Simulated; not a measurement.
# Phonons of CaF2 (Fluorite, Fm-3m) against volume, part 3 of 3

Aim: how do the optical modes of CaF2 (Fluorite, Fm-3m) move with volume?

DFT LDA, scalar-relativistic, plane waves, PAW; PAW set soft_1.

So far, mean static dielectric tensor (ions relaxed, fixed cell): step 4 (modes at rest) 7.27; step 6 (volume ratio 1.06) 8.65.

## 8. Modes of this member: 0.9 times the volume at rest

The zone-centre modes follow for 0.9 times the volume at rest, with the response to a field.

Contents of input.yaml:

```yaml
crystal:
  lattice:
    - [0.0, 2.5708751264, 2.5708751264]
    - [2.5708751264, 0.0, 2.5708751264]
    - [2.5708751264, 2.5708751264, 0.0]
  atoms:
    - { symbol: F, position: [0.25, 0.25, 0.25] }
    - { symbol: F, position: [0.75, 0.75, 0.75] }
    - { symbol: Ca, position: [0.0, 0.0, 0.0] }
kpoints:
  mp_grid: { grid: [8, 8, 8] }
hamiltonian:
  xc: lda
  pseudopotentials: { kind: paw, paw: { folder: soft_1 }, xc_functional: pbe }
scf:
  occupations: { method: fixed }
output:
  eigenvalues: true
phonons:
  method: dfpt
  dielectric: true
  rigid_motions: translations
```

Launch:

```
$ dft run input.yaml --threads 4 --pin off --max-ram 10240MiB --backend cpu --events-out ev --progress --plain --runs-dir out
```

Numbers of over 12 decimals in the logs are rounded to 6 here.

The program printed:

```text
[...]
Crystal: 3 atoms, lattice volume = 33.984 Å³
Basis set: ecut = 420 eV, 645 PW (Γ), exchange–correlation on 50×50×50 points (8 copies of the dense FFT grid, shifted against one another)
Bands: 16, of which v1, the nominal top of the filled ones, is band 12 counted from 1 (11 counted from 0)
Symmetry: 48 space group operations
k-points: 95 of 512 (irreducible under 4 space group operations, time reversal used)
[...]
optical modes at Γ + LO–TO along q̂ = [1.0000, 0.0000, 0.0000]:
      ω (cm⁻¹)  modes    IR ((D/Å)²/amu)
[...]
optical modes at Γ + LO–TO along q̂ = [0.0000, 1.0000, 0.0000]:
      ω (cm⁻¹)  modes    IR ((D/Å)²/amu)
[...]
550.21      1             6.8855
  optical modes at Γ + LO–TO along q̂ = [0.0000, 0.0000, 1.0000]:
      ω (cm⁻¹)  modes    IR ((D/Å)²/amu)
        355.31      2            13.7710
        400.94      3             0.0000
        550.21      1             6.8855
[key lines of the parts left out:]
SCF converged after 9 iterations
Free energy (F): -3366.520403 eV
Fermi energy:    4.848455 eV
```

Wall time 7.1 s (4 threads of Arm Neoverse V1, shared host); peak memory 0.46 GiB; 26 s of CPU time.

This step gave:

```yaml
sum_rule_residual_before_enforcement: 3.11e-4 eV/Å²
miss_of_the_charge_sum_rule: 1.25e-5 e
highest_optical_mode_at_the_zone_centre_no_lo_to_term: 400.9 cm⁻¹
lowest_optical_zone_centre_mode: 355.3 cm⁻¹
mean_high_frequency_dielectric_constant: 2.449
largest_born_charge_third_of_the_trace: 2.413 e
mean_static_dielectric_constant: 5.872
top_of_the_zone_centre_spectrum_with_the_field: 550.2 cm⁻¹
```

Without the LO-TO term. Patterns of degenerate modes are one choice out of their space. Modes at Γ, with each element's share of the kinetic energy:

```csv
mode,frequency (cm⁻¹),symmetry,F %,Ca %
1,0.0,acoustic,49,51
2,0.0,acoustic,49,51
3,0.0,acoustic,49,51
4,355.3,T1u,51,49
5,355.3,T1u,51,49
6,355.3,T1u,51,49
7,400.9,T2g,100,0
8,400.9,T2g,100,0
9,400.9,T2g,100,0
```

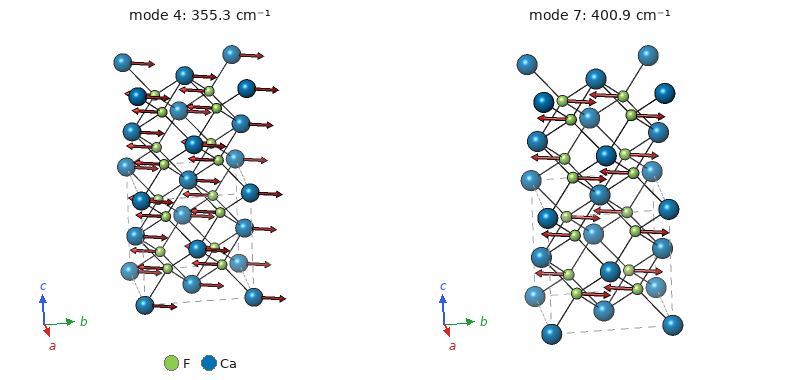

Displacement patterns of modes 4 and 7 at Γ; arrows are exaggerated. 1×1×2 conventional cells are drawn. Some periodic images of atoms are drawn too.

Transverse modes. Lines of the infrared spectrum (strongest = 100):

```csv
position (cm⁻¹),label,relative intensity
355,T1u,100
401,T2g,0.0
```

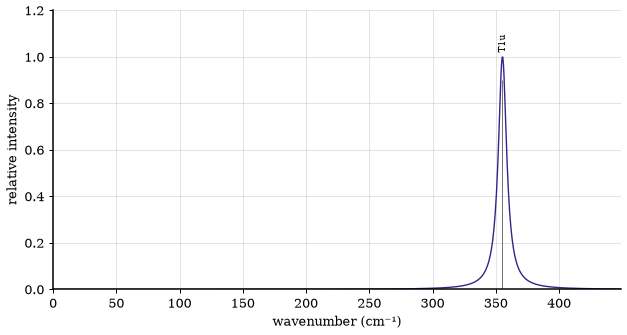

The infrared spectrum, broadened with Lorentzians of width 8 cm⁻¹; bars mark the lines.

Without the LO-TO term the lowest optical mode is real, 355 cm⁻¹, and the highest lies at 400.9 cm⁻¹.

For the mean static dielectric tensor (ions relaxed, fixed cell), step 4 gave 7.27; this run, with volume ratio 0.9, gives 5.87 (-19 %).

## 9. All members side by side

The members are set side by side, also those not shown above.

Each row is one cell with its response, relaxed at fixed volume as far as symmetry leaves anything free; energies are extrapolated to zero smearing, and E0 is that at rest; shape and atoms are relaxed in each cell where symmetry leaves them free. State of the crystal along the series:

```csv
volume ratio,V (Å³/atom),pressure (GPa),E - E0 (meV/atom),gap on mesh (eV),ε∞,ε0,"largest Born charge in size, a third of the trace (e)","top mode with the field, highest of q along x, y and z (cm⁻¹)"
0.9,11.33,13.57,48.31,8.057,2.449,5.872,2.413,550.2
0.92,11.58,10.21,29.72,7.913,2.431,6.091,2.405,536.2
0.94,11.83,7.212,16.06,7.772,2.415,6.336,2.398,523
0.96,12.08,4.532,6.858,7.636,2.399,6.611,2.392,510.3
0.98,12.34,2.134,1.703,7.505,2.384,6.921,2.386,498.2
0.99,12.46,1.032,0.4908,7.442,2.377,7.091,2.383,492.4
1,12.59,-0.008845,0,7.379,2.37,7.272,2.38,486.8
1.02,12.84,-1.928,1.629,7.257,2.356,7.671,2.375,475.8
1.04,13.09,-3.644,6.073,7.139,2.343,8.127,2.371,465.3
1.06,13.34,-5.179,12.92,7.026,2.33,8.651,2.367,455.4
```

Without the LO-TO term; each mode is tracked from rest by its pattern, and modes that stay within 0.3 cm⁻¹ of each other stand once; shape and atoms are relaxed in each cell where symmetry leaves them free. Optical modes along the series:

```csv
V (Å³/atom),mode 4 T1u (cm⁻¹),mode 7 T2g (cm⁻¹)
11.33,355.3,400.9
11.58,338.8,387.4
11.83,322.9,374.4
12.08,307.4,362
12.34,292.4,350.2
12.46,285.1,344.4
12.59,277.9,338.8
12.84,263.7,327.9
13.09,249.9,317.5
13.34,236.3,307.5
```

From cubic fits (parabolas where under five rows exist) of ln ω and P against ln V through the rows within about 4 % of rest: γ = −d ln ω / d ln V and dω/dP = γ ω / B. Slopes at rest:

```csv
mode,fitted frequency at rest (cm⁻¹),Grüneisen parameter γ,dω/dP (cm⁻¹/GPa)
mode 4 T1u,277.9,2.59,7.09
mode 7 T2g,338.8,1.64,5.49
```

## 10. What came out

- members: 10
- highest optical mode at the zone centre (no LO-TO term), at rest: 338.8 cm⁻¹
- bulk modulus at rest: 101 GPa
- mode 4 T1u, γ: 2.59
- mode 7 T2g, γ: 1.64

In words: The series spans -5.2 to 13.6 GPa, and the slope at rest gives a bulk modulus of 101 GPa. Among the modes in the table of slopes γ runs from 1.64 (mode 7 T2g) to 2.59 (mode 4 T1u). ε∞ is 2.37 at rest, with d ln ε∞ / d ln V = -0.30. One k mesh and one cutoff serve the ground states and modes of all volumes; the field response picks its own mesh. These are harmonic frequencies at zero temperature: anharmonic shifts, linewidths and thermal expansion are left out. The PAW files were made for PBE; the program adapts parts of them to the functional of the run, but their partial waves stay those of PBE, an approximation that was not tested in this session. Only the zone centre was solved, so an instability at another wavevector cannot show here.

[Logs are printed without paths, hosts, clocks, repeated set-up lines and the standing remarks that a program may print on its own settings, such as how far it seeks lower states.]

[Hosts, paths, dates, database ids (printed as entryN), source tags and the programs' standing remarks are cut or masked in the printed files.]
